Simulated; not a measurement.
# ZnO (P6_3mc): V_Zn-H2, q = +1, part 2 of 2

Wanted: the geometry of V_Zn-H2 at charge +1 in ZnO (P6_3mc), and the states that it brings. We take a cell of 72 host atoms with 1 Zn taken out and 2 H put in.

Plane-wave PAW DFT, r2SCAN; relaxation and single points of a defect supercell at fixed charge in a uniform background.

So far: The structure; Relaxation, r2SCAN.

**2. Relaxation, r2SCAN (continued)**

Level of this step: plane-wave PAW DFT, r2SCAN; relaxation of all atoms of a defect supercell at fixed charge in a uniform background; PAW set soft_1.

The steps of the relaxation:

| step | energy less that of the first step (eV) | largest force component (eV/Å) |
| --- | --- | --- |
| 1 | 0.0000 | 3.5503 |
| 2 | -1.1492 | 2.0303 |
| 3 | -1.8129 | 0.4454 |
| 4 | -1.8272 | 0.0537 |
| 5 | -1.8296 | 0.0174 |

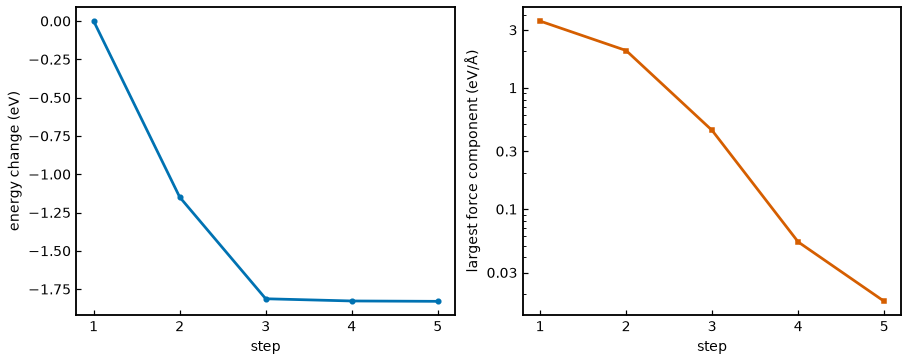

Energy and largest force along the relaxation.

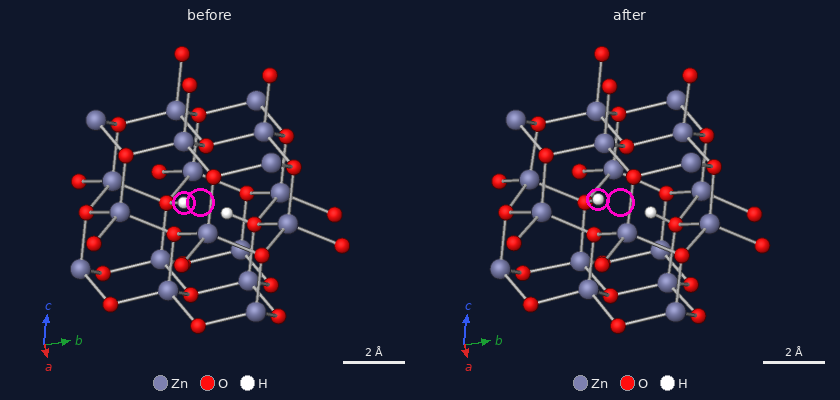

Before and after: the atoms that start within 5 Å of the centre. H73, which moves most, is ringed if it is among them. A ring with no atom in it marks the empty centre.

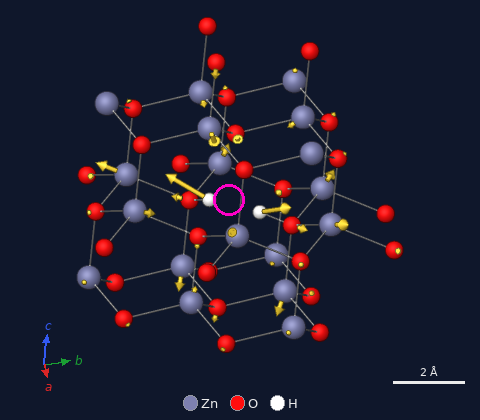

Displacements in the relaxation from the typed sites near the centre, exaggerated, the mean shift taken out; the longest in the cell stands for 0.21 Å. A ring marks the centre wherever it is empty.

The atoms that moved most (Å, from the sites as typed, ahead of the random displacement, the mean shift of all atoms taken out):

| atom | dx | dy | dz | length |
| --- | --- | --- | --- | --- |
| H73 | -0.022 | -0.188 | 0.090 | 0.210 |
| H72 | 0.151 | 0.110 | 0.079 | 0.203 |
| Zn37 | -0.066 | 0.037 | -0.084 | 0.113 |
| Zn6 | 0.004 | -0.104 | 0.036 | 0.110 |
| Zn69 | 0.091 | 0.047 | 0.033 | 0.108 |
| Zn40 | 0.017 | -0.019 | -0.074 | 0.078 |
| Zn9 | 0.025 | -0.006 | -0.069 | 0.074 |
| Zn14 | -0.050 | 0.025 | 0.044 | 0.071 |

The largest force component ends at 0.0174 eV/Å, within the tolerance of 0.02 eV/Å. The energy fell by 1.83 eV, counted from the randomly displaced start.

Neighbours of the ideal centre at the end:

| atom | distance (Å) |
| --- | --- |
| H72 | 1.071 |
| H73 | 1.071 |
| O39 | 1.932 |
| O35 | 1.983 |
| O11 | 2.016 |
| O42 | 2.017 |
| Zn37 | 3.087 |
| Zn44 | 3.165 |
| Zn13 | 3.168 |
| Zn33 | 3.176 |
| Zn30 | 3.176 |
| Zn61 | 3.178 |

Neighbours of the added atoms: H72: O42 0.97, H73 1.94, O39 2.40 Å; H73: O11 0.97, H72 1.94, O39 2.39 Å.

**3. Single point**

Defect states can disperse in a cell of this size, so the energy is taken again at a 2×2×2 shifted mesh, on the relaxed structure. This run also reports how far each state near the gap is spread, and the spin density at the nuclei.

The sampling is now a 2×2×2 shifted mesh.

qp1_M1.point/input.yaml

```yaml
crystal:
  checkpoint: "../qp1_M1.relax.run"
  host: checkpoint
total_charge: 1
basis:
  ecutwfc: 500
  xc_grid: 2
hamiltonian:
  xc: r2scan
  pseudopotentials: { kind: paw, paw: { folder: soft_1 } }
kpoints:
  mp_grid: { grid: [2, 2, 2], shift: [0.5, 0.5, 0.5] }
magnetization:
  spin_polarized: true
  initial_magnetization: 1
  spin_locking: { lock_magnetization: hard }
scf:
  occupations: { method: fermi_dirac, width: 0.01 }
  max_iter: 100
output:
  forces: true
  eigenvalues: true
  charged_corrections:
    epsilon: [5.3, 5.3, 5.34]
    static_epsilon: [10.07, 10.07, 10.93]
    defect_position: [0.444444, 0.555556, 0.500209]
  eigenstates: { localisation: true }
  populations: true
  efg: {}
checkpoint:
  read: "../qp1_M1.relax.run"
  write: "../qp1_M1.point.run"
  compress: false
  write_wavefunctions: false
  write_every: 100000
```

Command:

```sh
$ dft run input.yaml --threads 8 --pin off --max-ram 15073MiB --backend cpu --events-out ev --progress --plain --runs-dir out
```

Numbers of over 12 decimals in the logs are rounded to 6 here.

The program printed:

```text
[...]
crystal.checkpoint: the structure is that of <dir>, a `relax` run, at its step 5: its result, under r2scan at a charge of 1 e; 73 atoms read, 0 with a starting moment; crystal.structure_sha256 for this input is
[...]
Crystal: 73 atoms, lattice volume = 850.248 Å³
Basis set: ecut = 500 eV, 21561 PW (Γ), exchange–correlation on 144×144×160 points (8 copies of the dense FFT grid, shifted against one another)
Bands: 392, of which v1, the nominal top of the filled ones, is band 319 counted from 1 (318 counted from 0)
Symmetry: 1 space group operations
[...]
k-points: 4 of 8 (time reversal used)
[...]
Stability of the state it starts from, as read at its close in the collinear treatment: not read, because the mixer in use, unlike msr1, does not test its closes by its own steps (another_mixer); its run was given moments
Starting moments: Σ|m| = 1 μB on 73 of 73 sites; this step starts from the density that it was given
[...]
SCF iter  12: F=-136929.386200 eV  HF=-136929.386200 eV  |F-HF|=9.20e-9  |Δ(HF+E_count)|=   8.28e-8  Δρ=1.53e-6 (↑1.53e-6 ↓1.37e-6)  dr2=5.45e-8  dr2_τ=2.79e-10  dr2_m=3.02e-10  M=1.000 μB ∫|m|=1.226 μB  ethr=1.57e-11  ⟨swp⟩=5.9  Hψ=11667  notcnv=0
SCF 1 converged in 12 iterations: F = -136929.386200 eV  dr2 = 5.45e-8
[...]
this state was not tested for a lower state beside it, because the mixer in use, unlike msr1, does not test its closes by its own steps (another_mixer; see scf.mixing.algorithm and scf.lower_state_search)
SCF converged after 12 iterations
Magnetization: 1.0000 μB (319.0000 up, 318.0000 down)
Absolute magnetization: 1.2318 μB (∫|ρ↑−ρ↓|, with the PAW one-centre terms)
[...]
Per-site moments (μB) at R_I (Å): [(0.00558772, 0.811533), (0.00673029, 0.810166), (0.015351, 0.802851), [... 70 left out ...]
Free energy (F): -136929.386200 eV
[...]
Internal energy: -136929.381735 eV  (E = F + TS)
E sigma→0 (E₀):  -136929.383967 eV
Entropy (-TS):   -0.004465 eV (-0.061 meV/atom)
Fermi energy:    6.567637 (↑ 7.667545, ↓ 6.556374) eV
[...]
--- Forces (eV/Å), atoms counted from 1 ---
  atom   1  Zn     0.00181797     0.02380149    -0.00011888
  atom   2  Zn    -0.01199497     0.02535918     0.00727810
  [... 8 atoms left out ...]
  atom  11  O      0.00702619     0.00007827     0.01436323
  [... 1 atom left out ...]
  atom  13  Zn     0.03402178     0.04366232     0.01373065
  [... 19 atoms left out ...]
  atom  33  Zn     0.02129296    -0.00179227     0.06407428
  [... 1 atom left out ...]
  atom  35  O     -0.01428972    -0.01743859    -0.01386387
  [... 1 atom left out ...]
  atom  37  Zn    -0.02975244     0.01943483    -0.03847635
  [... 1 atom left out ...]
  atom  39  O     -0.00402252     0.04431326     0.04366187
  [... 2 atoms left out ...]
  atom  42  O     -0.00066660     0.00134871     0.01659445
  [... 1 atom left out ...]
  atom  44  Zn    -0.01923650    -0.07214086     0.00092118
  [... 27 atoms left out ...]
  atom  72  H      0.01383995    -0.00911917    -0.00153638
  atom  73  H      0.01320560    -0.00237986    -0.00652385
  max |Σ_I F_I| component: 1.33e-2 eV/Å
--- PAW observables at the nuclei: V_zz in 10²¹ V/m², potentials from the cell's mean, atoms counted from 1 ---
  [... 20 lines on atoms farther from the defect left out ...]
  atom  11  O  V_zz =    +9.745697   η = 0.0188   by run symmetry: allowed
            electrostatic potential = -622.518281 V   contact ρ = 2154.500555 e/Å³   contact ρ_s (e/Å³): all electrons -0.007753, valence -0.002207
  [... 2 lines on atoms farther from the defect left out ...]
  atom  13  Zn V_zz =    -2.288326   η = 0.3784   by run symmetry: allowed
[...]
atom  33  Zn V_zz =    -2.161900   η = 0.4759   by run symmetry: allowed
[...]
atom  35  O  V_zz =    -2.884605   η = 0.1809   by run symmetry: allowed
[...]
atom  37  Zn V_zz =    -3.325602   η = 0.3850   by run symmetry: allowed
[...]
atom  39  O  V_zz =    -3.728453   η = 0.2274   by run symmetry: allowed
[...]
atom  42  O  V_zz =    +9.748288   η = 0.0182   by run symmetry: allowed
[...]
atom  44  Zn V_zz =    -2.301044   η = 0.3748   by run symmetry: allowed
[...]
atom  72  H  V_zz =    +3.940851   η = 0.0365   by run symmetry: allowed
[...]
atom  73  H  V_zz =    +3.931293   η = 0.0373   by run symmetry: allowed
[...]
F Makov-Payne    = n/a  (the rows are of the electrons' constant alone; dft place-levels tells what screens the charge)
[...]
--- Band table (eV; the first three rows and the last of 8) ---
[...]
[... further k-points left out ...]
--- Löwdin populations: 73 sites ---
  site symbol       q [e]    m [muB]
     0     Zn     10.5107     0.0027
     1     Zn     10.5108     0.0033
  [... 8 atoms left out ...]
    10      O      7.0296     0.0026
  [... 1 atom left out ...]
    12     Zn     10.5047     0.0073
  [... 19 atoms left out ...]
    32     Zn     10.5016     0.0087
  [... 1 atom left out ...]
    34      O      7.2418     0.1054
  [... 1 atom left out ...]
    36     Zn     10.5055     0.0077
  [... 1 atom left out ...]
    38      O      7.2437     0.0826
  [... 2 atoms left out ...]
    41      O      7.0296     0.0025
  [... 1 atom left out ...]
    43     Zn     10.5060     0.0069
  [... 27 atoms left out ...]
    71      H      0.6130    -0.0010
    72      H      0.6133    -0.0010
  spilling = 0.009063 (of n_electrons = 637.000000)
```

Elapsed: 4.1 min, on 8 threads of Arm Neoverse V2, shared host; peak memory 10 GiB.

In the SCF lines HF is the Harris–Foulkes energy and dr2 the Hartree energy of the density residual, in eV; the loop may stop once dr2 is under the threshold and the program's other checks hold. Hψ counts applications of the Hamiltonian.

Under r2SCAN at a 2×2×2 shifted mesh the largest force component on this structure is 0.07 eV/Å.

States next to the filling edge at the first k-point, on the run's own zero (eigenstates.tsv). The participation number counts the atoms that a state is spread over, of 73; bands count from 0.

| spin | band | energy (eV) | occupation | participation | largest share on | share |
| --- | --- | --- | --- | --- | --- | --- |
| down | 313 | 6.268 | 1.00 | 49.1 | O39 | 0.06 |
| down | 314 | 6.285 | 1.00 | 52.8 | O35 | 0.05 |
| down | 315 | 6.309 | 1.00 | 47.5 | O35 | 0.05 |
| down | 316 | 6.356 | 1.00 | 40.2 | O35 | 0.09 |
| down | 317 | 6.466 | 1.00 | 44.5 | O39 | 0.07 |
| down | 318 | 6.556 | 0.52 | 22.4 | O35 | 0.15 |
| down | 319 | 9.362 | 0.00 | 71.5 | O50 | 0.02 |
| down | 320 | 10.228 | 0.00 | 58.9 | O43 | 0.02 |
| down | 321 | 10.263 | 0.00 | 59.5 | Zn34 | 0.03 |
| down | 322 | 10.527 | 0.00 | 69.7 | O4 | 0.02 |
| down | 323 | 11.143 | 0.00 | 57.0 | O43 | 0.03 |
| up | 313 | 6.219 | 1.00 | 46.9 | O39 | 0.06 |
| up | 314 | 6.244 | 1.00 | 49.5 | O35 | 0.05 |
| up | 315 | 6.260 | 1.00 | 53.1 | O35 | 0.04 |
| up | 316 | 6.286 | 1.00 | 44.6 | O35 | 0.08 |
| up | 317 | 6.413 | 1.00 | 40.9 | O35 | 0.07 |
| up | 318 | 6.468 | 1.00 | 52.8 | O39 | 0.05 |
| up | 319 | 9.339 | 0.00 | 71.5 | O50 | 0.02 |
| up | 320 | 10.207 | 0.00 | 59.1 | O19 | 0.02 |
| up | 321 | 10.243 | 0.00 | 59.6 | Zn34 | 0.03 |
| up | 322 | 10.507 | 0.00 | 69.8 | O4 | 0.02 |
| up | 323 | 11.126 | 0.00 | 57.2 | O16 | 0.03 |

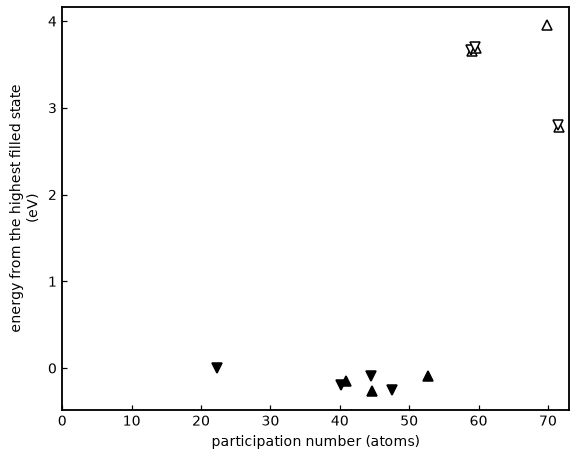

States next to the filling edge at the first k-point: energy against spread. Filled marks are occupied, open marks empty; triangles up and down are the spins.

Löwdin populations of the atoms near the centre, and their excess over far atoms of the same element, which can also hold differences between inequivalent host sites (the log counts sites from 0):

| atom | distance from the centre (Å) | electrons | excess |
| --- | --- | --- | --- |
| H72 | 1.07 | 0.613 | - |
| H73 | 1.07 | 0.613 | - |
| O39 | 1.93 | 7.244 | -0.058 |
| O35 | 1.98 | 7.242 | -0.060 |
| O11 | 2.02 | 7.030 | -0.272 |
| O42 | 2.02 | 7.030 | -0.272 |
| Zn37 | 3.09 | 10.506 | -0.005 |
| Zn44 | 3.16 | 10.506 | -0.004 |

The largest moments in the atoms' spheres: O35 0.09, O39 0.07, O63 0.03, O32 0.03, O38 0.03, O59 0.03 μB.

Isotropic hyperfine couplings from the contact spin densities (Fermi contact term with core polarisation, no dipolar part), the largest:

| atom | isotope | distance from the centre (Å) | contact spin density (e/Å³) | A (MHz) |
| --- | --- | --- | --- | --- |
| Zn33 | 67Zn | 3.18 | -0.293 | -12.2 |
| Zn37 | 67Zn | 3.09 | -0.265 | -11.0 |
| Zn61 | 67Zn | 3.18 | -0.244 | -10.1 |
| Zn30 | 67Zn | 3.18 | -0.241 | -10.0 |
| Zn13 | 67Zn | 3.17 | -0.240 | -9.9 |
| Zn44 | 67Zn | 3.16 | -0.234 | -9.7 |
| O35 | 17O | 1.98 | 0.100 | -9.0 |
| O39 | 17O | 1.93 | 0.0829 | -7.4 |
| Zn57 | 67Zn | 6.10 | -0.176 | -7.3 |
| Zn26 | 67Zn | 6.11 | -0.173 | -7.2 |

From the caveats of place-levels on the r2SCAN run of this state at a 2×2×2 shifted mesh, each cut to its opening words:

- charge +1 (1 μB): it parts from the run at its places by a charge that spreads by about 3.1 Å along one vector (1.8 Å or more is wide), by its potential at epsilon [5.3, 5.3, [...]
- charge +1 (1 μB): a band-filling correction moves a carrier to the host's band edge, which changes its energy by -0.180 eV
- charge +1 (1 μB): its displacements don't fall off away from the defect: farther atoms stand 0.013 Å off the host's places
- charge +1 (1 μB): its moments are held at its close (magnetization.spin_locking), by a field of 0.011 eV a Bohr magneton, and its energy and levels are of the state that this [...]
- charge +1 (1 μB): flagged: stability check not made

**4. Results**

```
charge                                                                 : +1
total moment                                                           : 1.00 μB, locked in the input
energy gained in the first finished relaxation of this state as set up : 1.83 eV, from the start as set up
largest displacement from the places given at the start                : 0.21 Å
atoms nearest to the centre                                            : H 1.07, H 1.07, O 1.93, O 1.98, O 2.02, O 2.02 Å
states at the filling edge                                             : filled in part
largest moment in an atom's sphere                                     : 0.09 μB on O35
```

**Reading.** At charge +1 the cell relaxes by 1.83 eV from its start (a figure that depends in part on that start) in its first finished relaxation; after the last one (r2SCAN) atoms stand up to 0.21 Å from the places given at the start. place-levels (r2SCAN) holds charge +1 at 1 μB, and puts (+1/0) at 0.00 eV (with band filling) above the valence top, with a gap of 1.23 eV. The energy fell by 1.830 eV from the randomly displaced start; against the sites as typed, H73 ends farthest off, by 0.21 Å, once the mean shift is taken out. Against a neutral run at the same places, place-levels reads the difference in charge as wide (3.13 Å where it is widest against the cell, wide from 1.81 Å); the carrier so read can be that of either run. Under r2SCAN at a 2×2×2 shifted mesh, some levels at the filling edge are filled in part, under a smearing of 0.01 eV. Under r2SCAN at a 2×2×2 shifted mesh, the place-levels run that reads this state adds a band-filling term of -0.18 eV, which it does where it finds carriers beyond a band edge of the host. Under r2SCAN the spin or a carrier reads as spread out; as far as it is, those hyperfine couplings shrink as the cell grows and aren't those of a centre alone. What this leaves open: r2SCAN makes the gap too small and tends to spread out bound carriers.

[Logs are printed without paths, hosts, clocks, repeated set-up lines and the standing remarks that a program may print on its own settings, such as how far it seeks lower states.]

[Hosts, paths, dates, database ids (printed as entryN), source tags and the programs' standing remarks are cut or masked in the printed files.]

[A defect's name tells the site on which it was built; relaxed atoms can leave that site.]

[For some hosts the program warned that the k-mesh of the response run may be too coarse for force constants and the static dielectric constant; such warnings are not shown here.]
